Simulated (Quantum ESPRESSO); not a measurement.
# Angle-resolved view of monolayer Al2ZnS4

Wanted: the bands by layer, the work function or ionisation potential, and valence spectra of monolayer Al2ZnS4.

Calculated with Quantum ESPRESSO 7.5; DFT, PBEsol, plane waves, ultrasoft GBRV pseudopotentials, scalar-relativistic.

## Step 1: Starting point

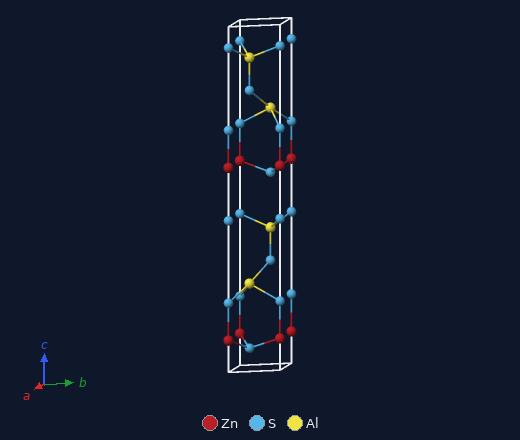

The starting structure, seen slightly off an axis (zinc red, sulfur blue, aluminium yellow). Bonds to atoms that aren't drawn are left out. Some periodic images of atoms are drawn too.

## Step 2: The crystal that the slab is cut from

The crystal itself, as given and without relaxation, is the reference for what the surface changes.

scf.in reads:

```
&control
  calculation = 'scf'
  prefix = 'pes'
  outdir = './tmp'
  pseudo_dir = './pp'
  tprnfor = .true.
  tstress = .true.
/
&system
  ibrav = 0
  nat = 14
  ntyp = 3
  ecutwfc = 40.0
  ecutrho = 200.0
  occupations = 'smearing'
  nbnd = 54
  smearing = 'fd'
  degauss = 0.00147
/
&electrons
  conv_thr = 8.4e-08
  mixing_beta = 0.5
  electron_maxstep = 120
/
ATOMIC_SPECIES
Zn 65.3800 zn_pbesol_v1.uspp.F.UPF
S 32.0600 s_pbesol_v1.4.uspp.F.UPF
Al 26.9815 al_pbesol_v1.uspp.F.UPF
CELL_PARAMETERS angstrom
 3.696130227 0.000000000 0.000000000
 -1.848065113 3.200942672 0.000000000
 0.000000000 0.000000000 23.805818000
ATOMIC_POSITIONS crystal
Zn 0.000000000 0.000000000 0.092083000
Zn 0.000000000 0.000000000 0.592083000
S 0.666666667 0.333333333 0.061414000
S 0.333333333 0.666666667 0.561414000
S 0.000000000 0.000000000 0.200242000
S 0.000000000 0.000000000 0.700242000
S 0.333333333 0.666666667 0.306906000
S 0.666666667 0.333333333 0.806906000
S 0.000000000 0.000000000 0.438791000
S 0.000000000 0.000000000 0.938791000
Al 0.333333333 0.666666667 0.401956000
Al 0.666666667 0.333333333 0.901956000
Al 0.666666667 0.333333333 0.248109000
Al 0.333333333 0.666666667 0.748109000
K_POINTS automatic
6 6 1 0 0 0
```

Launch:

```sh
> OMP_NUM_THREADS=1 mpirun -n 4 pw.x -nk 4 -in scf.in > scf.out
```

The program printed:

```text
Program PWSCF v.7.5 starts

     This program is part of the open-source Quantum ESPRESSO suite
     for quantum simulation of materials; please cite
         "P. Giannozzi et al., J. Phys.:Condens. Matter 21 395502 (2009);
         "P. Giannozzi et al., J. Phys.:Condens. Matter 29 465901 (2017);
         "P. Giannozzi et al., J. Chem. Phys. 152 154105 (2020);
          URL
     in publications or presentations arising from this work. More details at

     Parallel version (MPI & OpenMP), running on       4 processor cores
     Number of MPI processes:                 4
     Threads/MPI process:                     1

     MPI processes distributed on     1 nodes
     119482 MiB available memory on the printing compute node when the environment starts

     Current dimensions of program PWSCF are:
     Max number of different atomic species (ntypx) = 10
     Max number of k-points (npk) =  40000
     Max angular momentum in pseudopotentials (lmaxx) =  4
     Message from routine setup:
     using ibrav=0 with symmetry is DISCOURAGED, use correct ibrav instead

     K-points division:     npool     =       4
     Subspace diagonalization in iterative solution of the eigenvalue problem:
     a serial algorithm will be used

     G-vector sticks info
     --------------------
     sticks:   dense  smooth     PW     G-vecs:    dense   smooth      PW
     Sum         673     547    163                90803    64903   10749

     Using Slab Decomposition

     bravais-lattice index     =            0
     lattice parameter (alat)  =       6.9847  a.u.
     unit-cell volume          =    1900.6619 (a.u.)^3
     number of atoms/cell      =           14
     number of atomic types    =            3
     number of electrons       =       100.00
     number of Kohn-Sham states=           54
     kinetic-energy cutoff     =      40.0000  Ry
     charge density cutoff     =     200.0000  Ry
     scf convergence threshold =      8.4E-08
     mixing beta               =       0.5000
     number of iterations used =            8  plain     mixing
     Exchange-correlation= SLA  PW   PSX  PSC
                           (   1   4  10   8   0   0   0)

     celldm(1)=   6.984674  celldm(2)=   0.000000  celldm(3)=   0.000000
     celldm(4)=   0.000000  celldm(5)=   0.000000  celldm(6)=   0.000000

     crystal axes: (cart. coord. in units of alat)
               a(1) = (   1.000000   0.000000   0.000000 )
               a(2) = (  -0.500000   0.866025   0.000000 )
               a(3) = (   0.000000   0.000000   6.440741 )

     reciprocal axes: (cart. coord. in units 2 pi/alat)
               b(1) = (  1.000000  0.577350 -0.000000 )
               b(2) = (  0.000000  1.154701  0.000000 )
               b(3) = (  0.000000 -0.000000  0.155262 )

     PseudoPot. # 1 for Zn read from file:
     ./pp/zn_pbesol_v1.uspp.F.UPF
     Pseudo is Ultrasoft, Zval = 20.0
     Generated by new atomic code, or converted to UPF format
     Using radial grid of  943 points,  6 beta functions with:
                l(1) =   0
                l(2) =   0
                l(3) =   1
                l(4) =   1
                l(5) =   2
                l(6) =   2
     Q(r) pseudized with  8 coefficients,  rinner =    1.100   1.100   1.100
                                                       1.100   1.100

     PseudoPot. # 2 for S  read from file:
     ./pp/s_pbesol_v1.4.uspp.F.UPF
     Pseudo is Ultrasoft + core correction, Zval =  6.0
     Generated by new atomic code, or converted to UPF format
     Using radial grid of  907 points,  6 beta functions with:
                l(1) =   0
                l(2) =   0
                l(3) =   1
                l(4) =   1
                l(5) =   2
                l(6) =   2
     Q(r) pseudized with  8 coefficients,  rinner =    1.300   1.300   1.300
                                                       1.300   1.300

     PseudoPot. # 3 for Al read from file:
     ./pp/al_pbesol_v1.uspp.F.UPF
     Pseudo is Ultrasoft + core correction, Zval =  3.0
     Generated by new atomic code, or converted to UPF format
     Using radial grid of  893 points,  3 beta functions with:
                l(1) =   0
                l(2) =   1
                l(3) =   2
     Q(r) pseudized with  8 coefficients,  rinner =    0.900   0.900   0.900
                                                       0.900   0.900

     atomic species   valence    mass     pseudopotential
     Zn               20.00    65.38000     Zn( 1.00)
     S                 6.00    32.06000     S ( 1.00)
     Al                3.00    26.98150     Al( 1.00)

     12 Sym. Ops. (no inversion) found ( 6 have fractional translation)

   Cartesian axes

     site n.     atom                  positions (alat units)
         1        Zn     tau(   1) = (   0.0000000   0.0000000   0.5930828  )
         2        Zn     tau(   2) = (   0.0000000   0.0000000   3.8134533  )
         3        S      tau(   3) = (   0.5000000   0.2886751   0.3955517  )
         4        S      tau(   4) = (  -0.0000000   0.5773503   3.6159222  )
         5        S      tau(   5) = (   0.0000000   0.0000000   1.2897069  )
         6        S      tau(   6) = (   0.0000000   0.0000000   4.5100775  )
         7        S      tau(   7) = (  -0.0000000   0.5773503   1.9767021  )
         8        S      tau(   8) = (   0.5000000   0.2886751   5.1970727  )
         9        S      tau(   9) = (   0.0000000   0.0000000   2.8261392  )
        10        S      tau(  10) = (   0.0000000   0.0000000   6.0465098  )
        11        Al     tau(  11) = (  -0.0000000   0.5773503   2.5888945  )
        12        Al     tau(  12) = (   0.5000000   0.2886751   5.8092651  )
        13        Al     tau(  13) = (   0.5000000   0.2886751   1.5980058  )
        14        Al     tau(  14) = (  -0.0000000   0.5773503   4.8183764  )

     number of k points=     7  Fermi-Dirac smearing, width (Ry)=  0.0015
                       cart. coord. in units 2pi/alat
        k(    1) = (   0.0000000   0.0000000   0.0000000), wk =   0.0555556
        k(    2) = (   0.0000000   0.1924501   0.0000000), wk =   0.3333333
        k(    3) = (   0.0000000   0.3849002   0.0000000), wk =   0.3333333
        k(    4) = (   0.0000000  -0.5773503   0.0000000), wk =   0.1666667
        k(    5) = (   0.1666667   0.2886751   0.0000000), wk =   0.3333333
        k(    6) = (   0.1666667   0.4811252   0.0000000), wk =   0.6666667
        k(    7) = (   0.3333333   0.5773503   0.0000000), wk =   0.1111111

     Dense  grid:    90803 G-vectors     FFT dimensions: (  32,  32, 216)

[...]
estimated scf accuracy    <       0.00243937 Ry

     iteration #  6     ecut=    40.00 Ry     beta= 0.50
     Davidson diagonalization with overlap
     ethr =  2.44E-06,  avg # of iterations =  6.4

     total cpu time spent up to now is       16.6 secs

     total energy              =   -1142.16946095 Ry
     estimated scf accuracy    <       0.00185399 Ry

     iteration #  7     ecut=    40.00 Ry     beta= 0.50
     Davidson diagonalization with overlap
     ethr =  1.85E-06,  avg # of iterations =  4.1

     total cpu time spent up to now is       18.7 secs

     total energy              =   -1142.16959538 Ry
     estimated scf accuracy    <       0.00026254 Ry

     iteration #  8     ecut=    40.00 Ry     beta= 0.50
     Davidson diagonalization with overlap
     ethr =  2.63E-07,  avg # of iterations =  3.9

     total cpu time spent up to now is       20.7 secs

     total energy              =   -1142.16963645 Ry
     estimated scf accuracy    <       0.00001625 Ry

     iteration #  9     ecut=    40.00 Ry     beta= 0.50
     Davidson diagonalization with overlap
     ethr =  1.62E-08,  avg # of iterations =  5.0

     total cpu time spent up to now is       23.7 secs

     total energy              =   -1142.16964777 Ry
     estimated scf accuracy    <       0.00000784 Ry

     iteration # 10     ecut=    40.00 Ry     beta= 0.50
     Davidson diagonalization with overlap
     ethr =  7.84E-09,  avg # of iterations =  3.0

     total cpu time spent up to now is       25.7 secs

     total energy              =   -1142.16964941 Ry
     estimated scf accuracy    <       0.00000019 Ry

     iteration # 11     ecut=    40.00 Ry     beta= 0.50
     Davidson diagonalization with overlap
     ethr =  1.89E-10,  avg # of iterations =  5.7

     total cpu time spent up to now is       28.9 secs

     total energy              =   -1142.16964949 Ry
     estimated scf accuracy    <       0.00000023 Ry

     iteration # 12     ecut=    40.00 Ry     beta= 0.50
     Davidson diagonalization with overlap
     ethr =  1.89E-10,  avg # of iterations =  3.1

     total cpu time spent up to now is       31.0 secs

     End of self-consistent calculation

          k = 0.0000 0.0000 0.0000 (  8029 PWs)   bands (ev):

  -118.0799-118.0799 -72.4462 -72.4462 -72.3890 -72.3890 -72.3890 -72.3890
    -8.9158  -8.9117  -8.4043  -8.3942  -6.9797  -6.9584  -6.0006  -5.9803
    -0.7453  -0.7247   0.1119   0.1119   0.1119   0.1119   0.3384   0.5353
     0.6230   0.6230   0.6230   0.6230   1.3173   2.0028   2.6731   2.6731
     2.6734   2.6734   2.6967   3.5420   3.7845   3.7845   3.7863   3.7863
     4.1967   4.1967   4.1983   4.1983   4.9017   5.5186   6.6357   6.6357
     6.6359   6.6359   7.2119   7.5218   8.3051   8.3262

          k = 0.0000 0.1925 0.0000 (  8046 PWs)   bands (ev):

  -118.0799-118.0799 -72.4462 -72.4462 -72.3890 -72.3890 -72.3890 -72.3890
    -8.6857  -8.6822  -8.1805  -8.1718  -6.8580  -6.8421  -5.8154  -5.8014
    -0.6391  -0.6320   0.1102   0.1123   0.1679   0.1679   0.3731   0.5014
     0.5844   0.6087   0.6256   0.6256   1.2944   1.3925   1.5038   1.8509
     2.3118   2.3752   2.3762   2.5334   3.0064   3.2513   3.2526   3.2559
     3.5052   3.6169   4.3000   4.3040   5.1251   5.1632   5.4066   5.5516
     6.2319   6.2343   8.1329   8.2069   8.6010   8.6520

          k = 0.0000 0.3849 0.0000 (  8122 PWs)   bands (ev):

  -118.0799-118.0799 -72.4462 -72.4462 -72.3891 -72.3891 -72.3890 -72.3890
    -8.1210  -8.1192  -7.6323  -7.6278  -6.6480  -6.6431  -5.4018  -5.3994
    -0.9967  -0.9842  -0.2249  -0.2023   0.1699   0.1793   0.2734   0.2734
     0.3683   0.4166   0.5219   0.5742   0.6506   0.6507   0.8643   1.0135
     1.6162   1.7683   1.8888   1.8913   2.5133   2.5692   2.6362   2.6423
     2.9042   3.0860   3.8031   3.8936   4.1331   4.1432   5.3095   5.3907
     5.5455   5.5550   7.4172   7.5130   7.7925   7.8007

          k = 0.0000-0.5774 0.0000 (  8152 PWs)   bands (ev):

  -118.0799-118.0799 -72.4462 -72.4462 -72.3891 -72.3891 -72.3890 -72.3890
    -7.7466  -7.7462  -7.2500  -7.2491  -6.6251  -6.6246  -5.1700  -5.1696
[...]
5.2535   5.3322   7.0216   7.1722   7.3930   7.4006

          k = 0.1667 0.2887 0.0000 (  8131 PWs)   bands (ev):

  -118.0799-118.0799 -72.4462 -72.4462 -72.3890 -72.3890 -72.3890 -72.3890
[...]
5.4970   5.5487   8.4246   8.4638   9.0041   9.0663

          k = 0.1667 0.4811 0.0000 (  8143 PWs)   bands (ev):

  -118.0799-118.0799 -72.4462 -72.4462 -72.3891 -72.3891 -72.3890 -72.3890
[...]
0.3621   0.3995   0.5621   0.5808   0.6793   0.7150   0.7855   0.8821
     0.9377   0.9495   1.3597   1.4019   1.7572   2.0025   2.1835   2.5332
     2.7669   3.0051   3.2744   3.4382   3.8068   4.1201   4.4843   4.4986
     5.3696   5.4621   7.8315   7.9377   8.7128   8.7300

          k = 0.3333 0.5774 0.0000 (  8145 PWs)   bands (ev):

  -118.0799-118.0799 -72.4462 -72.4462 -72.3891 -72.3891 -72.3891 -72.3891
    -7.5674  -7.5674  -7.0838  -7.0838  -6.5607  -6.5607  -5.0615  -5.0615
    -1.2133  -1.2133  -0.7213  -0.7213   0.0720   0.0720   0.2768   0.2768
     0.3588   0.3720   0.5209   0.5209   0.5835   0.5835   0.6196   0.6196
     0.9136   0.9921   1.0481   1.0481   1.6288   2.0137   2.0548   2.0548
     2.5936   2.7975   2.7975   3.1742   3.6139   3.6139   4.0058   4.3525
     5.4160   5.4160   7.8873   7.8873   9.3172   9.3172

     the Fermi energy is     6.8316 ev

!    total energy              =   -1142.16964953 Ry
     estimated scf accuracy    <       0.00000003 Ry
     smearing contrib. (-TS)   =      -0.00000039 Ry
     internal energy E=F+TS    =   -1142.16964914 Ry

     The total energy is F=E-TS. E is the sum of the following terms:
     one-electron contribution =   -1333.39276863 Ry
     hartree contribution      =     702.07029780 Ry
     xc contribution           =    -167.45288909 Ry
     ewald contribution        =    -343.39428922 Ry

     convergence has been achieved in  12 iterations

     Forces acting on atoms (cartesian axes, Ry/au):

     atom    1 type  1   force =    -0.00000000   -0.00000000   -0.00442188
     atom    2 type  1   force =     0.00000000    0.00000000   -0.00442188
     atom    3 type  2   force =    -0.00000000   -0.00000000    0.00661526
     atom    4 type  2   force =    -0.00000000   -0.00000000    0.00661526
     atom    5 type  2   force =    -0.00000000    0.00000000    0.00282918
     atom    6 type  2   force =     0.00000000   -0.00000000    0.00282918
     atom    7 type  2   force =     0.00000000    0.00000000   -0.00030156
     atom    8 type  2   force =     0.00000000   -0.00000000   -0.00030156
     atom    9 type  2   force =    -0.00000000    0.00000000   -0.00188795
     atom   10 type  2   force =     0.00000000   -0.00000000   -0.00188795
     atom   11 type  3   force =    -0.00000000   -0.00000000   -0.00452246
     atom   12 type  3   force =     0.00000000    0.00000000   -0.00452246
     atom   13 type  3   force =     0.00000000    0.00000000    0.00168940
     atom   14 type  3   force =    -0.00000000   -0.00000000    0.00168940

     Total force =     0.014020     Total SCF correction =     0.000667

     Computing stress (Cartesian axis) and pressure

          total   stress  (Ry/bohr**3)                   (kbar)     P=      -27.98
  -0.00020075   0.00000000   0.00000000          -29.53        0.00        0.00
   0.00000000  -0.00020075   0.00000000            0.00      -29.53        0.00
   0.00000000   0.00000000  -0.00016904            0.00        0.00      -24.87

     XML data file, charge density, pseudopotentials, collected wavefunctions

     Called by init_run:

     Called by electrons:

     Called by c_bands:

     Called by *egterg:

     Called by h_psi:
                                        0.00s GPU  (     136 calls)

     General routines

     Parallel routines

=------------------------------------------------------------------------------=
   JOB DONE.
=------------------------------------------------------------------------------=
```

Run time: 34 s. Hardware: 4 MPI ranks of Arm Neoverse V2, shared host.

This step gave:

- free energy: -15540.0097 eV
- Fermi energy: 6.832 eV
- pressure: -2.798 GPa
- gap on the k-mesh: 0.3857 eV

At this level the gap is 0.39 eV on the k-mesh of the self-consistent run, which can miss the band edges.

(Part 1 of 8 ends here.)

[Logs are printed without paths, hosts, clocks, repeated set-up lines and the standing remarks that a program may print on its own settings, such as how far it seeks lower states.]

[Hosts, paths, dates, database ids (printed as entryN), source tags and the programs' standing remarks are cut or masked in the printed files.]

[Maps of the electrostatic potential energy from the unnamed code leave out the sawtooth potential of an applied field or a dipole correction, so their vacuum need not be flat; work functions include it.]
